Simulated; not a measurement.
# CF4 molecule: relaxation for a chemical potential

Wanted: CF4 molecule at rest, in the settings of the defect cells.

Program: an electronic-structure code. Level of theory: plane-wave PAW DFT, PBEsol; relaxation of a reference phase for chemical potentials; PAW set soft_1. Results are calculated unless marked as measured.

## (1) The structure

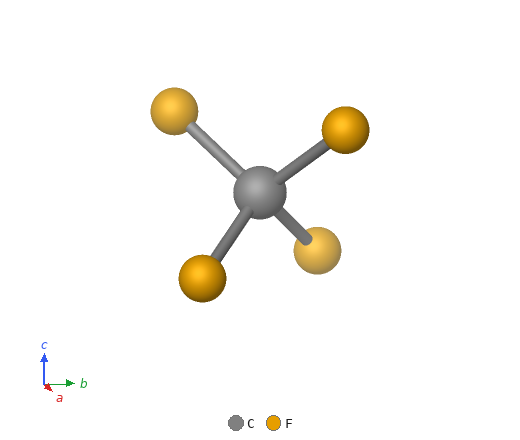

The cell as given, slightly off an axis (carbon grey, fluorine orange).

The cell holds 5 atoms: 1 C and 4 F. Its edges and angles: a = 11.000 Å, b = 11.500 Å, c = 12.000 Å, α = 90.0°, β = 90.0°, γ = 90.0°. Vacuum lies along a, b and c.

## (2) Reference phase

The free atoms are relaxed at fixed cell.

File pbesol/input.yaml:

```yaml
crystal:
  lattice:
    - [11.0, 0.0, 0.0]
    - [0.0, 11.5, 0.0]
    - [0.0, 0.0, 12.0]
  atoms:
    - { symbol: C, position: [0.5, 0.5, 0.5] }
    - { symbol: F, position: [0.569767, 0.566734, 0.563953] }
    - { symbol: F, position: [0.430233, 0.433266, 0.563953] }
    - { symbol: F, position: [0.430233, 0.566734, 0.436047] }
    - { symbol: F, position: [0.569767, 0.433266, 0.436047] }
basis:
  ecutwfc: 420
  xc_grid: 2
hamiltonian:
  xc: pbesol
  pseudopotentials: { kind: paw, paw: { folder: soft_1 }, xc_functional: pbe }
kpoints:
  mp_grid: { grid: [1, 1, 1] }
scf:
  occupations: { method: fixed }
  max_iter: 150
output:
  forces: true
relax:
  f_tol: 0.01
  max_steps: 60
checkpoint:
  write: "../pbesol.run"
  compress: false
  write_wavefunctions: false
  write_every: 100000
```

Command:

```console
$ dft run input.yaml --threads 4 --pin off --max-ram 6594MiB --backend cpu --events-out ev --progress --plain --runs-dir out
```

Numbers of over 12 decimals in the logs are rounded to 6 here.

What it wrote:

```text
[... repeated set-up lines and file paths are left out, and long positions are rounded to six places ...]
Engine: dft, aarch64-unknown-linux-gnu
Pseudopotentials: kind: paw
Pseudopotential: C, paw, valence charge 4, recommended cutoff 420 eV (normal), soft_1/C.paw
Pseudopotential: F, paw, valence charge 7, recommended cutoff 420 eV (normal), soft_1/F.paw
Functional definition: PBEsol
  exchange = pbesol_x
  correlation = pbesol_c
Crystal: 5 atoms, lattice volume = 1518.000 Å³
Basis set: ecut = 420 eV, 29699 PW (Γ), exchange–correlation on 150×160×162 points (8 copies of the dense FFT grid, shifted against one another)
Bands: 21, of which v1, the nominal top of the filled ones, is band 16 counted from 1 (15 counted from 0)
Symmetry: 4 space group operations
Space group: P222 (ITA 16), of the structure as read, at distance tolerance 1.1e-4 Å
k-points: 1
Non-local potential: C, projectors of the file, l = 0: 2, l = 1: 2, l = 2: 1
Non-local potential: F, projectors of the file, l = 0: 2, l = 1: 2, l = 2: 1
PAW form: soft (Blöchl's): semilocal exchange-correlation on the pseudo side does not see the compensation charge
PAW frozen core: C, regenerated for the run's functional, and the local potential with it (the file was generated under x = pbe(κ = 0.804, μ = 0.219515), c = pbe(β = 0.066725))
PAW frozen core: F, regenerated for the run's functional, and the local potential with it (the file was generated under x = pbe(κ = 0.804, μ = 0.219515), c = pbe(β = 0.066725))
PAW one-centre angular grid: C, 110 points (default); XC on 64 Gauss nodes
PAW one-centre angular grid: F, 110 points (default); XC on 64 Gauss nodes
Initial density: superposition of atomic densities (neutral atoms: chi_scale 0, normalization atom)
Initial wavefunctions: pseudopotential atomic-orbital guess
Functional: x = pbesol(κ = 0.804, μ = 0.123457), c = pbesol(β = 0.046)
SCF iter   1: F=—  HF=-3448.315982 eV  |F-HF|=—  |Δ(HF+E_count)|=         —  Δρ=2.21e-2  dr2=4.50e0  ethr=3.10e-3  ⟨swp⟩=4.0  Hψ=86  notcnv=0  defer=2
preconditioner: auto → Resta (q_TF=auto, 1.434 Å⁻¹)  ε∞=1.1  [insulator: Δε(μ)=10.981 eV  Ē_g=14.295 eV  n_scr=80 (ndim 8)  ℏωp=4.7 eV  f_vac=0.925  ε∞_Penn≈1.1  vacuum switching on, ρ_ref=1.5e-2 e/Å³]
SCF iter   2: F=—  HF=-3447.194749 eV  |F-HF|=—  |Δ(HF+E_count)|=    1.12e0  Δρ=1.19e-2  dr2=6.93e-1  ethr=3.10e-3  ⟨swp⟩=3.0  Hψ=65  notcnv=0  defer=1
SCF iter   3: F=—  HF=-3447.024402 eV  |F-HF|=—  |Δ(HF+E_count)|=   1.70e-1  Δρ=4.92e-3  dr2=7.01e-2  ethr=2.16e-3  ⟨swp⟩=2.0  Hψ=36  notcnv=0  defer=1
automatic band count: iteration 3 solves 20 bands in place of 21: the levels show a gap, and the empty bands left out lie too high to hold charge; the band table lists the bands solved (type scf.n_extra_bands for more)
SCF iter   4: F=—  HF=-3447.024567 eV  |F-HF|=—  |Δ(HF+E_count)|=   1.64e-4  Δρ=5.20e-4  dr2=8.57e-4  ethr=2.19e-4  ⟨swp⟩=2.0  Hψ=40  notcnv=0
SCF iter   5: F=—  HF=-3447.024983 eV  |F-HF|=—  |Δ(HF+E_count)|=   4.16e-4  Δρ=4.66e-5  dr2=1.23e-5  ethr=2.68e-6  ⟨swp⟩=3.0  Hψ=40  notcnv=0  defer=2
SCF iter   6: F=-3447.024987 eV  HF=-3447.024988 eV  |F-HF|=8.48e-7  |Δ(HF+E_count)|=   4.64e-6  Δρ=1.17e-5  dr2=1.25e-6  ethr=7.81e-9  ⟨swp⟩=5.0  Hψ=78  notcnv=0
SCF 1 converged in 6 iterations: F = -3447.024987 eV  dr2 = 1.25e-6
  greatest PAW one-centre occupation: 0.932 electrons in one spin orbital (limit 2), on the F atom at site 4 (counted from 0), in its partial waves of l = 0
relax step   1: F+E_penalty+E_count = -3447.02498669 eV  Δ(F+E_penalty+E_count) = +0.000e0 eV  max|allowed force component| = 7.828e-3 eV/Å  Δτ_max = 0.0000 Å  (6 SCF iters, dr2 threshold 2.50e-6 eV, accepted)
Initial density: handed on by an earlier stage of this run
Initial wavefunctions: those handed on with the density
iter 1 solved again at ethr=3.90e-9 eV; its pass at ethr=3.10e-3 eV (dr2=1.25e-6 eV) is discarded
SCF iter   1: F=—  HF=-3447.024942 eV  |F-HF|=—  |Δ(HF+E_count)|=         —  Δρ=1.18e-5  dr2=1.24e-6  ethr=3.90e-9  ⟨swp⟩=1.0  Hψ=62  notcnv=0
automatic band count: iteration 1 solves 19 bands in place of 21: the levels show a gap, and the empty bands left out lie too high to hold charge; the band table lists the bands solved (type scf.n_extra_bands for more)
SCF iter   2: F=-3447.024987 eV  HF=-3447.024987 eV  |F-HF|=2.06e-8  |Δ(HF+E_count)|=   4.51e-5  Δρ=2.98e-6  dr2=4.86e-8  ethr=3.13e-10  ⟨swp⟩=3.0  Hψ=85  notcnv=0
SCF 2 converged in 2 iterations: F = -3447.024987 eV  dr2 = 4.86e-8
relax step   2: F+E_penalty+E_count = -3447.02498719 eV  Δ(F+E_penalty+E_count) = -5.065e-7 eV  max|allowed force component| = 7.035e-3 eV/Å  Δτ_max = 0.0000 Å  (2 SCF iters, accepted)
SCF converged after 2 iterations
Free energy (F): -3447.024987 eV
Harris-Foulkes:  -3447.024987 eV  (|F-HF|=2.06e-8)
Internal energy: -3447.024987 eV  (E = F + TS)
E sigma→0 (E₀):  -3447.024987 eV
Fermi energy:    -10.084441 eV
--- Per-component energies (eV) ---
  E_band       = -562.870785
  E_kinetic    = 872.940596
  E_local      = -8606.229017  (includes V_loc(G=0)·N_el)
  E_nonlocal   = 371.808497
  E_hartree    = 3769.883932
  E_xc         = -345.985263
  E_vxc        = -443.733394  (∫ρ·V_xc dr)
  E_paw        = -887.659384  (= ΣΔE_a)
  E_vpaw       = -297.429817  (= ΣTr[D̂ρ^β])
  E_aug_tail   = 0.002793  (compensation charges beyond the density's cutoff)
  E_ewald      = 1378.021990
  E_core_change = 0.190871  (= ΣΔE_core)
  E_smearing   = -0.000000  (= −TS)
  E_closure    = -0.000000  (closes the sum)
  Σ components = -3447.024987   (vs F -3447.024987, Δ=0.00e0)
--- Forces (eV/Å), atoms counted from 1 ---
  atom   1  C      0.00000000     0.00000000     0.00000000
  atom   2  F     -0.00684602    -0.00703484    -0.00676865
  atom   3  F      0.00684602     0.00703484    -0.00676865
  atom   4  F      0.00684602    -0.00703484     0.00676865
  atom   5  F     -0.00684602     0.00703484     0.00676865
  max |Σ_I F_I| component: 8.67e-19 eV/Å
--- Relaxed structure (2 steps of the walk, 2 accepted, 0 SCFs on fresh bases) ---
  F+E_penalty+E_count = -3447.02498719 eV   max|allowed force component| = 7.035e-3 eV/Å
  atoms:
    - { symbol: C, position: [0.5, 0.5, 0.5] }
    - { symbol: F, position: [0.569767, 0.566734, 0.563953] }
    - { symbol: F, position: [0.430233, 0.433266, 0.563953] }
    - { symbol: F, position: [0.430233, 0.566734, 0.436047] }
    - { symbol: F, position: [0.569767, 0.433266, 0.436047] }
```

Wall time 1.9 s (4 threads of Arm Neoverse V1, shared host); peak memory 0.74 GiB.

No atom moved by 0.005 Å in the relaxation.

Numbers from this step:

| Quantity | Value |
| --- | --- |
| energy per atom on the program's zero | -689.4050 eV |

## (3) Results

| Quantity | Value |
| --- | --- |
| formation energy from C (diamond) and F (F2 molecule) | -1.951 eV/atom |

In words: The energy per atom is on the program's own zero and has a meaning only in differences between runs alike.

[Logs are printed without paths, hosts, clocks, repeated set-up lines and the standing remarks that a program may print on its own settings, such as how far it seeks lower states.]

[Elemental Th, Pa, Ac and Ra were run at their measured lattice, without relaxation.]

[Hosts, paths, dates, database ids (printed as entryN), source tags and the programs' standing remarks are cut or masked in the printed files.]
